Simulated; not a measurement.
# AlAs (F-43m): the gap up the ladder of methods

Aim: the gap of AlAs (F-43m) at several levels of theory on one structure, with the time that each takes.

Main program and level: unnamed code; density functionals, hybrids and G0W0, plane waves, PAW.

**Experimental background.**

- Gap 3.018 eV: lowest direct gap at Gamma; earlier measurement quoted from literature, technique not stated; 300 K; bulk crystal (pure AlAs, literature value used as model input) (quoted in “Simultaneous Measurement of Mid-Infrared Refractive Indices in Thin-Film Heterostructures: Methodology and Results for GaAs/AlGaAs”, 2023, arxiv:2301.08293).

This is a report of a sequence of runs, with most program output left out.

In doubt: masses and optical values from hybrid runs of this build are listed as unsure (step 9), which bears on the screening that GW takes from such a start.

### Step 1. Set-up

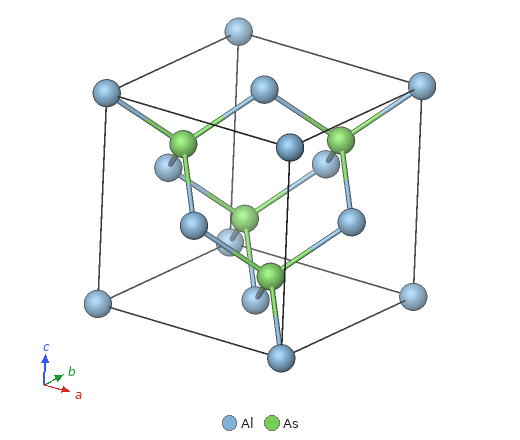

The cell as given, from a free direction (aluminium light blue, arsenic green). This picture shows the conventional cell, with its axes. Bonds to atoms that aren't drawn are left out. Some periodic images of atoms are drawn too.

The cell and positions come from the Crystallography Open Database and are kept as given unless a step says otherwise.

### Step 2. LDA on the 8×8×8 mesh

This step: DFT, LDA, plane waves, PAW; PAW set soft_1.

File input.yaml:

```yaml
crystal:
  lattice:
    - [0.0, 2.8304, 2.8304]
    - [2.8304, 0.0, 2.8304]
    - [2.8304, 2.8304, 0.0]
  atoms:
    - { symbol: Al, position: [0.0, 0.0, 0.0] }
    - { symbol: As, position: [0.25, 0.25, 0.25] }
kpoints:
  mp_grid: { grid: [8, 8, 8] }
  band_path:
    path:
      - [0.0, 0.0, 0.0]
      - [-0.5, -0.5, 0.0]
      - [-0.375, -0.375, 0.25]
      - [-0.375, 0.0, 0.375]
      - [0.0, 0.0, 0.5]
      - [-0.5, -0.25, 0.25]
    npoints: 1
hamiltonian:
  xc: lda
  pseudopotentials: { kind: paw, paw: { folder: soft_1 }, xc_functional: pbe }
scf:
  occupations: { method: fixed }
  n_extra_bands: 4
output:
  eigenvalues: true
  write_density: true
  write_potential: true
  elf: true
  volumetric_format: npy
```

The run is started by

```console
dft run input.yaml --threads 3 --pin off --max-ram 92160MiB --backend cuda --events-out ev --progress --plain --runs-dir out --devices 1 --max-vram 13GiB
```

The job ended after 7.6 s (1 × NVIDIA H100 80GB HBM3 (shared by 6 runs) with 3 threads of AMD EPYC 7R13 (Zen 3), shared host; peak memory 0.88 GiB; 4.6 s of CPU time).

This step gave:

* gap: 1.352 eV
* valence top at: Γ
* conduction bottom at: X
* least direct gap: 1.850 eV

The gap is indirect, with the least direct gap 0.50 eV higher.

### Step 3. PBE on the 8×8×8 mesh

This step: DFT, PBE, plane waves, PAW; PAW set soft_1.

input.yaml, the sections that differ from step 2:

```yaml
kpoints:
  mp_grid: { grid: [8, 8, 8] }
  band_path:
    path:
      - [[0.0, 0.0, 0.0], [-0.5, -0.5, 0.0], [-0.375, -0.375, 0.25]]
      - [[-0.375, 0.0, 0.375], [0.0, 0.0, 0.0], [0.0, 0.0, 0.5], [-0.5, -0.25, 0.25], [-0.5, -0.5, 0.0]]
    npoints: 10
hamiltonian:
  xc: pbe
  pseudopotentials: { kind: paw, paw: { folder: soft_1 } }
scf:
  occupations: { method: fermi_dirac, width: 0.02 }
  n_extra_bands: 4
# crystal, output: as in step 2
```

The job ended after 9.4 s (1 × NVIDIA H100 80GB HBM3 (shared by 6 runs) with 3 threads; peak memory 0.9 GiB).

Numbers from this step:

| Quantity | Value |
| --- | --- |
| filled bands | 9 |
| gap | 1.445 eV |
| valence top at | Γ |
| conduction bottom at | X |
| least direct gap | 2.056 eV |

The gap stands +0.09 eV against LDA.

### Step 4. PBE+SOC on the 8×8×8 mesh

Spin-orbit coupling can split or shift the edges; a non-collinear run measures by how much.

This step: DFT, PBE with spin-orbit coupling, plane waves, PAW; PAW set soft_1.

File input.yaml:

```yaml
crystal:
  lattice:
    - [0.0, 2.8304, 2.8304]
    - [2.8304, 0.0, 2.8304]
    - [2.8304, 2.8304, 0.0]
  atoms:
    - { symbol: Al, position: [0.0, 0.0, 0.0] }
    - { symbol: As, position: [0.25, 0.25, 0.25] }
kpoints:
  mp_grid: { grid: [8, 8, 8] }
  band_path:
    path:
      - [0.0, 0.0, 0.0]
      - [-0.5, -0.5, 0.0]
      - [-0.375, -0.375, 0.25]
      - [-0.375, 0.0, 0.375]
      - [0.0, 0.0, 0.5]
      - [-0.5, -0.25, 0.25]
    npoints: 1
hamiltonian:
  xc: pbe
  pseudopotentials: { kind: paw_fr, paw: { folder: soft_1 } }
scf:
  occupations: { method: fixed }
  n_extra_bands: 8
magnetization:
  noncollinear: true
  spin_orbit: true
output:
  eigenvalues: true
```

Wall time 8.2 s (1 × NVIDIA H100 80GB HBM3 (shared by 6 runs) with 3 threads); peak memory 0.96 GiB.

This step gave:

```yaml
gap: 1.348 eV
valence_top_at: Γ
conduction_bottom_at: X
least_direct_gap: 1.960 eV
```

The gap stands −0.10 eV against PBE.

### Step 5. HSE06 on the 4×4×4 mesh

The screened hybrid is the usual rung above semilocal functionals: a quarter of exact exchange, cut off beyond a few ångström.

This step: DFT, HSE06, plane waves, PAW; PAW set soft_1.

Changes to input.yaml since step 4:

```diff
@@ -9,3 +9,3 @@
 kpoints:
-  mp_grid: { grid: [8, 8, 8] }
+  mp_grid: { grid: [4, 4, 4] }
   band_path:
@@ -20,11 +20,12 @@
 hamiltonian:
-  xc: pbe
-  pseudopotentials: { kind: paw_fr, paw: { folder: soft_1 } }
+  xc: hse06
+  pseudopotentials: { kind: paw, paw: { folder: soft_1 } }
 scf:
   occupations: { method: fixed }
-  n_extra_bands: 8
-magnetization:
-  noncollinear: true
-  spin_orbit: true
+  n_extra_bands: 4
 output:
   eigenvalues: true
+  write_density: true
+  write_potential: true
+  elf: true
+  volumetric_format: npy
```

The job ended after 9.5 s (1 × NVIDIA H100 80GB HBM3 (shared by 6 runs) with 3 threads; peak memory 1 GiB; 13 s of CPU time).

Numbers from this step:

- gap: 2.091 eV
- valence top at: Γ
- conduction bottom at: X
- least direct gap: 2.990 eV

The gap stands +0.74 eV against LDA.

### Step 6. PBE0 on the 4×4×4 mesh

PBE0 differs from HSE06 by long-range exchange, so the pair shows what that tail is worth.

This step: DFT, PBE0, plane waves, PAW; PAW set soft_1.

Changes to input.yaml since step 5:

```diff
@@ -20,3 +20,3 @@
 hamiltonian:
-  xc: hse06
+  xc: pbe0
   pseudopotentials: { kind: paw, paw: { folder: soft_1 } }
```

Wall time 9 s (1 × NVIDIA H100 80GB HBM3 (shared by 6 runs) with 3 threads); peak memory 1 GiB.

Numbers from this step:

```
gap                  : 2.770 eV
valence top at       : Γ
conduction bottom at : X
least direct gap     : 3.664 eV
```

The gap stands +1.42 eV against LDA.

### Step 7. DDH-PBE0 on the 4×4×4 mesh

Here the share of exact exchange is set once to one over ε∞ of the semilocal ground state, the screening that GW applies at long range.

This step: DFT, dielectric-dependent PBE0 (fraction 1/eps_inf of PBE), plane waves, PAW; PAW set soft_1.

input.yaml, the sections that differ from step 6:

```yaml
crystal:
  lattice:
    - [0.0, 2.8304, 2.8304]
    - [2.8304, 0.0, 2.8304]
    - [2.8304, 2.8304, 0.0]
  atoms:
    - { symbol: Al, position: [0.0, 0.0, 0.0] }
    - { symbol: As, position: [0.25, 0.25, 0.25] }
  host: atoms
hamiltonian:
  xc:
    exchange: pbe
    correlation: pbe
    exx: { coeff: inverse_dielectric }
  pseudopotentials: { kind: paw, paw: { folder: soft_1 } }
output:
  eigenvalues: true
# kpoints, scf: as in step 6
```

Run time: 20 s. Hardware: 1 × NVIDIA H100 80GB HBM3 (shared by 6 runs) with 3 threads; peak memory 1.1 GiB.

This step gave:

- gap: 1.994 eV
- valence top at: Γ
- conduction bottom at: X
- least direct gap: 2.731 eV
- exact-exchange fraction: 0.1078

The gap stands +0.64 eV against LDA; the share of exchange is 0.108, one over an ε∞ of 9.3.

### Step 8. G0W0@PBE, 6×6×6 mesh, 291 empty bands, screening to 200 eV, PAW set soft_1 files

G0W0 replaces the xc potential by the self-energy, built once from these orbitals. Only a window of levels is corrected, while the sums run over the empty bands that the input names. This step takes PAW set soft_1 files.

This step: G0W0 on PBE, plane waves, PAW; PAW set soft_1.

File input.yaml:

```yaml
crystal:
  lattice:
    - [0.0, 2.8304, 2.8304]
    - [2.8304, 0.0, 2.8304]
    - [2.8304, 2.8304, 0.0]
  atoms:
    - { symbol: Al, position: [0.0, 0.0, 0.0] }
    - { symbol: As, position: [0.25, 0.25, 0.25] }
kpoints:
  mp_grid: { grid: [6, 6, 6] }
hamiltonian:
  xc: pbe
  pseudopotentials: { kind: paw, paw: { folder: soft_1 } }
scf:
  occupations: { method: fixed }
gw:
  n_empty_bands: 291
  ecut_chi: 200.0
  qp_bands: [v2, c2]
  qp_kpoints: band_edges
  screening: { model: contour_deformation }
```

Run time: 33 s. Hardware: 1 × NVIDIA H100 80GB HBM3 (shared by 6 runs) with 3 threads; peak memory 1.4 GiB.

This step gave:

| Quantity | Value |
| --- | --- |
| bands summed | 300 |
| RPA ε∞ on this mesh (eigenvalues) | 10.13, 10.13, 10.13 |
| plane waves in the screening matrix | 283 |
| G0W0 gap on the mesh | 2.162 eV |
| k of the valence top | 0, 0, 0 |
| k of the conduction bottom | 0, -0.5, -0.5 |
| starting gap on the mesh | 1.442 eV |
| least direct G0W0 gap on the computed points | 3.040 eV |

The gap on the mesh goes from 1.44 eV to 2.16 eV, a correction of +0.72 eV. Between the two edge states, bare exchange in place of the xc potential would open the gap by 5.43 eV, and correlation takes back 4.71 eV.

### Step 9. G0W0@HSE06, 6×6×6 mesh, 135 empty bands, screening to 120 eV, PAW set soft_1 files

The same correction from a different start measures what one shot leaves open. Bands and cutoff are not those of the step before, so part of the change comes from them.

This step: G0W0 on HSE06, plane waves, PAW; PAW set soft_1.

Changes to input.yaml since step 8:

```diff
@@ -11,3 +11,3 @@
 hamiltonian:
-  xc: pbe
+  xc: hse06
   pseudopotentials: { kind: paw, paw: { folder: soft_1 } }
@@ -16,4 +16,4 @@
 gw:
-  n_empty_bands: 291
-  ecut_chi: 200.0
+  n_empty_bands: 135
+  ecut_chi: 120
   qp_bands: [v2, c2]
```

Wall time 36 s (1 × NVIDIA H100 80GB HBM3 (shared by 6 runs) with 3 threads); peak memory 1.3 GiB; 47 s of CPU time.

Numbers from this step:

```
bands summed                                 : 144
RPA ε∞ on this mesh (eigenvalues)            : 7.545, 7.545, 7.545
plane waves in the screening matrix          : 137
G0W0 gap on the mesh                         : 2.374 eV
k of the valence top                         : 0, 0, 0
k of the conduction bottom                   : 0, -0.5, -0.5
starting gap on the mesh                     : 2.080 eV
least direct G0W0 gap on the computed points : 3.458 eV
```

Against the run with 6×6×6 mesh, 291 empty bands, screening to 200 eV, PAW set soft_1 files on PBE, the gap moves by +0.21 eV, while the start moved by +0.64 eV.

### Step 10. Gap and cost by level

Times are wall times on 1 × NVIDIA H100 80GB HBM3 (shared by 6 runs) with 3 threads of AMD EPYC 7R13 (Zen 3), shared host, good to a factor of about two. G0W0 rows are gaps on the mesh, lowered by the amount that the mesh misses the start's edges, a rough step that assumes the same correction there, and left as they are where G0W0 moved an edge. Each GW time includes its own self-consistent start, and the row with a band path holds that path's cost.

```csv
level,mesh,"empty bands, cutoff",gap (eV),least direct gap (eV),time
LDA,8×8×8,-,1.35,1.85,7.6 s
PBE,8×8×8,-,1.45,2.06,9.4 s
PBE+SOC,8×8×8,-,1.35,1.96,8.2 s
HSE06,4×4×4,-,2.09,2.99,9.5 s
PBE0,4×4×4,-,2.77,3.66,9 s
DDH-PBE0,4×4×4,-,1.99,2.73,20 s
G0W0@PBE,6×6×6,"291, 200 eV",2.16,-,33 s
G0W0@HSE06,6×6×6,"135, 120 eV",2.37,-,36 s
```

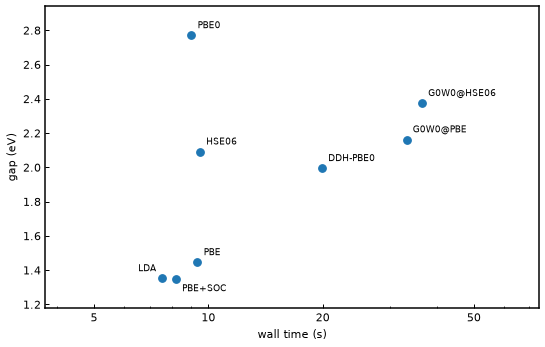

Gap against wall time for each level.

### Step 11. What came out

```yaml
lda: 1.35 eV
pbe: 1.45 eV
pbe_soc: 1.35 eV
hse06: 2.09 eV
pbe0: 2.77 eV
ddh_pbe0: 1.99 eV
g0w0_pbe: 2.16 eV (300 bands)
g0w0_hse06: 2.37 eV (144 bands)
how_g0w0_is_read: gap on the mesh, lowered by the amount that the mesh misses the start's edges, a rough step that assumes the same correction there
known_limits: not at the basis limit; no spin-orbit coupling
```

In words: The lowest rung within 0.25 eV of G0W0@PBE is HSE06 (2.09 eV). Of the functionals, HSE06 lies nearest G0W0@PBE (−0.07 eV), at 0.29 times its time. The G0W0 values span 0.21 eV over their starting points, which themselves span 0.64 eV; the highest and lowest are at different counts of bands, so the spread is not like for like. The dielectric-dependent hybrid takes 0.11 of exact exchange, less than PBE0's quarter, as one over ε∞ = 9.3. PBE0 lies 0.68 eV above HSE06, from the long-range exchange that HSE06 screens away. Spin-orbit coupling changes the PBE gap by −0.10 eV; only rows marked SOC hold it. The G0W0 rows differ in bands and cutoff, so their differences hold a basis part of either sign. Against experiment, by G0W0@PBE: the direct gap of 3.04 eV lies +0.02 eV from the measured 3.018 eV (direct, 300 K, quoted 2023). An exciton line or allowed optical edge lies below the quasiparticle gap by the binding energy; a forbidden edge can push the onset above it. The calculation has static nuclei and no excitons; a measured gap holds zero-point and thermal motion, which mostly lowers it. Bands and cutoff are finite, so the gap is not at the basis limit. The miss can reach some tenths of an eV and take either sign; the mesh is an error of its own.

[Paths, hosts, dates, memory and timing lines, banners, echoed tables and standing remarks are left out of the program output.]

[Logs are printed without paths, hosts, clocks, repeated set-up lines and the standing remarks that a program may print on its own settings, such as how far it seeks lower states.]

[Runs of the session that timed out or met a known fault of the program may be left out.]

[Cells called generated may have been cut or substituted from an entry of the Crystallography Open Database or the Materials Project.]

[Hosts, paths, dates, database ids (printed as entryN), source tags and the programs' standing remarks are cut or masked in the printed files.]
